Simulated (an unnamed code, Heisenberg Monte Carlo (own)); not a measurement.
# From J_ij to an ordering temperature, by hand: KRhF6

Task: from a short table of exchange couplings for KRhF6, derive the molecular field and what follows from it.

Main program and level: unnamed code; LDA with U = 2 eV on Rh d; plane-wave spin-polarised DFT, collinear, default PAW files, exchange couplings from one run's states.

In doubt: couplings from runs with rigid moments are approximate, which bears on exchange couplings and what follows from them.

### 1. Starting point

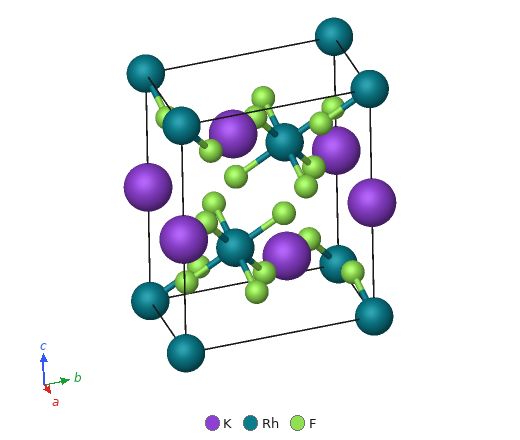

The cell as given, slightly off an axis (potassium purple, rhodium blue, fluorine green). This picture shows the conventional cell, with its axes. Bonds to atoms that aren't drawn are left out. Some periodic images of atoms are drawn too.

### 2. What the run gave

input.yaml reads:

```yaml
crystal:
  lattice:
    - [3.6957017136, 2.1337143792, 2.3893813059]
    - [-3.6957017136, 2.1337143792, 2.3893813059]
    - [0.0, -4.2674287584, 2.3893813059]
  atoms:
    - { symbol: K, position: [0.5, 0.5, 0.5] }
    - { symbol: Rh, position: [0.0, 0.0, 0.0], spin: 0.9 }
    - { symbol: F, position: [0.31686024, 0.21838283, 0.92108074] }
    - { symbol: F, position: [0.21838283, 0.92108074, 0.31686024] }
    - { symbol: F, position: [0.92108074, 0.31686024, 0.21838283] }
    - { symbol: F, position: [0.68313976, 0.78161717, 0.07891926] }
    - { symbol: F, position: [0.78161717, 0.07891926, 0.68313976] }
    - { symbol: F, position: [0.07891926, 0.68313976, 0.78161717] }
magnetization:
  spin_polarized: true
kpoints:
  mp_grid: { grid: [6, 6, 6] }
  band_path:
    path:
      - [0.0, 0.0, 0.0]
      - [0.5, 0.0, 0.0]
      - [0.5, -0.5, 0.5]
      - [0.3756670606, -0.6243329394, 0.3756670606]
      - [0.3756670606, 0.3756670606, 0.3756670606]
      - [0.0, 0.0, 0.0]
      - [0.5, -0.5, 0.0]
    npoints: 11
hamiltonian:
  xc: lda
  hubbard:
    sites: [{ species: Rh, l: d, u_eff: 2.0, starting_ns: occupation_matrices }]
    projectors: ortho-atomic
scf:
  occupations: { method: fermi_dirac, width: 0.1 }
  lower_state_search: "off"
output:
  write_bands: true
  eigenstates:
    nscf_kmesh: { grid: [6, 6, 6] }
    top_band: c68
    exchange_couplings: { magnetic: [{ species: Rh }] }
checkpoint:
  read: ground.run
```

The run is started by

```sh
> dft run input.yaml --threads 4 --pin off --max-ram 8192MiB --backend cpu --events-out ev --progress --plain --runs-dir out
```

Numbers of over 12 decimals in the logs are rounded to 6 here.

The log of the run:

```text
[...]
k-point 0 ↑: bands = [... 30 lower, 0.4267, 0.6681, 1.4846, 1.4846, 1.9791, 5.3619, 5.3619, 9.1414, ... 5 higher]
  k-point 1 ↑: bands = [... 30 lower, 0.4209, 0.6528, 1.4851, 1.5887, 1.9703, 5.3833, 5.4022, 9.4497, ... 5 higher]
  k-point 2 ↑: bands = [... 30 lower, 0.5198, 0.6000, 1.4742, 1.7247, 1.9587, 5.4240, 5.4837, 10.2772, ... 5 higher]
  k-point 39 ↓: bands = [... 30 lower, 0.8500, 0.8500, 2.3163, 2.8498, 2.8498, 5.7645, 5.7645, 12.6004, ... 5 higher]
Occupation matrices written to <dir>
[key lines of the parts left out:]
SCF converged after 14 iterations
Magnetization: 1.9962 μB (34.9981 up, 33.0019 down)
Free energy (F): -12533.763392 eV
Fermi energy:    2.561152 eV
```

Wall time 53 s (4 threads of Intel Xeon Platinum 8488C (Sapphire Rapids), shared host); peak memory 1.4 GiB; 3.4 min of CPU time.

This run about the ferromagnetic state, at constrained moments, gave the couplings below. The convention is E = −Σ J_ij e_i·e_j over ordered pairs of unit vectors, so every pair counts twice and J > 0 favours parallel moments. The Rh atoms that carry the moments see the same couplings, so one of them stands for all; s is +1 for neighbours whose moment is parallel in this state and −1 for opposed ones.

| distance (Å) | neighbours z | s | J (meV) |
| --- | --- | --- | --- |
| 4.89 | 6 | +1 | 0.241 |
| 6.41 | 6 | +1 | 0.0171 |
| 7.17 | 2 | +1 | 0.0296 |
| 7.39 | 6 | +1 | -0.03 |
| 8.86 | 6 | +1 | 0.0031 |

Shells beyond 8.86 Å are left out: from this cut on the running sum stays, over the next shells, within 2.5 % of the sum out to 10.5 Å, so closeness to the program's value is partly built in; the exercise shows the formula.

### 3. The molecular field

Replace the neighbours of one spin by their thermal mean, ⟨e_j⟩ = s_j m ẑ. Since each pair enters the energy twice, the spin feels E = −h e_z with h = 2 J₀ m and J₀ = Σ z s J. A classical unit vector in this field has m = L(h/k_BT), and the Langevin function starts as L(x) ≈ x/3. A solution with m ≠ 0 first appears where 2 J₀/(3 k_BT) = 1.

| distance (Å) | z × s × J | term (meV) | running J₀ (meV) | 2 J₀/3k_B (K) |
| --- | --- | --- | --- | --- |
| 4.89 | 6 × (+1) × (0.241) | 1.45 | 1.45 | 11.2 |
| 6.41 | 6 × (+1) × (0.0171) | 0.103 | 1.55 | 12.0 |
| 7.17 | 2 × (+1) × (0.0296) | 0.0592 | 1.61 | 12.4 |
| 7.39 | 6 × (+1) × (-0.03) | -0.18 | 1.43 | 11.0 |
| 8.86 | 6 × (+1) × (0.0031) | 0.0186 | 1.45 | 11.2 |

With k_B = 0.08617 meV/K: T = 2 × 1.446 / (3 × 0.08617) = 11.2 K. The program, summing all shells, gives 11.4 K.

### 4. A magnon energy

A small precession e_i ∝ exp(iq·R_i) about the ferromagnet obeys ħω(q) = (2g/μ)[J(0) − J(q)], without damping, with g = 2, μ = 1.998 the moment in Bohr magnetons that a rotation carries, and J(q) = Σ J cos(q·R). At the point T, q = (0.500, -0.500, 0.500) in fractions of the reciprocal vectors:

| distance (Å) | z | Σ cos(q·R) | (z − Σ cos) × J (meV) |
| --- | --- | --- | --- |
| 4.89 | 6 | -6.00 | 2.89 |
| 6.41 | 6 | 6.00 | 0 |
| 7.17 | 2 | -2.00 | 0.118 |
| 7.39 | 6 | 6.00 | 0 |
| 8.86 | 6 | -6.00 | 0.0372 |

The sum is 3.05 meV, so ħω = 4 × 3.048 / 1.998 = 6.10 meV. The program's branch has 6.12 meV there.

### 5. Spin-wave stiffness

For small q, 1 − cos(q·R) ≈ (q·R)²/2, and the mean over directions gives q²R²/6. So ħω = D q² with D = (4/μ) Σ z J R²/6 = 11.2 meV Å² from the listed shells; the program's fit gives 11.7 meV Å². The two agree.

### 6. A check against total energies

The energy of a collinear order is −Σ z s J a spin, with the signs s of that order. Summed by program over every pair out to 10.5 Å, against the free energies of self-consistent runs at a smearing of 0.1 eV (meV a magnetic atom, above «ferro +»; q in fractions of the reciprocal vectors of the smallest cell):

| typed order | from the couplings | self-consistent | largest moment (μB) |
| --- | --- | --- | --- |
| antiferro q=(0,0,1/2) +− | 1.02 | 0.725 | 0.89 |
| antiferro q=(0,1/2,1/2) +− | 1.83 | 1.10 | 0.89 |
| antiferro q=(1/2,1/2,1/2) +− | 3.05 | 1.85 | 0.88 |

### 7. Outcome

```
J₀ from the table                               : 1.45 meV
mean-field temperature by hand                  : 11.2 K
mean-field temperature of the program           : 11.4 K
magnon at T, by hand and by the program         : 6.10 and 6.12 meV
spin-wave stiffness, by hand and by the program : 11.2 and 11.7 meV Å²
```

**Reading.** The table gives J₀ = 1.45 meV and a mean-field temperature of 11.2 K, 1.6 % from the program's value. Summed by distance, the neighbours at 4.89 Å support the order most, with 1.45 meV. The negative terms, 1 of 5, work against the order and lower J₀ by 0.18 meV together. The couplings miss the energies of the other orders by up to 67 %; leaving out the last 1 Å of pairs moves the sums by under 0.01 meV. Fluctuations lower the estimate: 7.57 K by Tyablikov, 7.89 K by Monte Carlo (own code), smoothed heat-capacity peak and 8.67 K by its susceptibility peak, against 11.4 K in mean field.

What this leaves open: Couplings at another state differ pair by pair by 46 % of their summed size (both at constrained moments), so a Heisenberg model is only rough here. In sibling runs with other settings (the kind of rotation, Hund's J and double counting; 1 of 3 at rigid moments) this order has 11.1 K in mean field; it is not, or not firmly, in 2 (rigid moments and around mean field). This exercise is set only for crystals whose listed pairs give the program's mean-field value within 4 %, so that agreement is no test of the method. Temperatures are for classical spins of fixed length. The cell is a computed entry of a database, at its computed volume; whether it is the phase that this substance takes at low temperature was not checked, so the results belong to this structure alone. The self-consistent state leaves out spin–orbit coupling, though moments sit on 4d or 5d atoms. The program's own search for lower states was off in the run that this rests on.

[Logs and program files are shortened in this print: banners, set-up blocks, solver, clock and traceback lines can be left out without a mark of their own.]

[Logs are printed without paths, hosts, clocks, repeated set-up lines and the standing remarks that a program may print on its own settings, such as how far it seeks lower states.]

[Hosts, paths, dates, database ids (printed as entryN), source tags and the programs' standing remarks are cut or masked in the printed files.]

[Where a cell is said to come from a database of computed structures, the database is the Materials Project.]
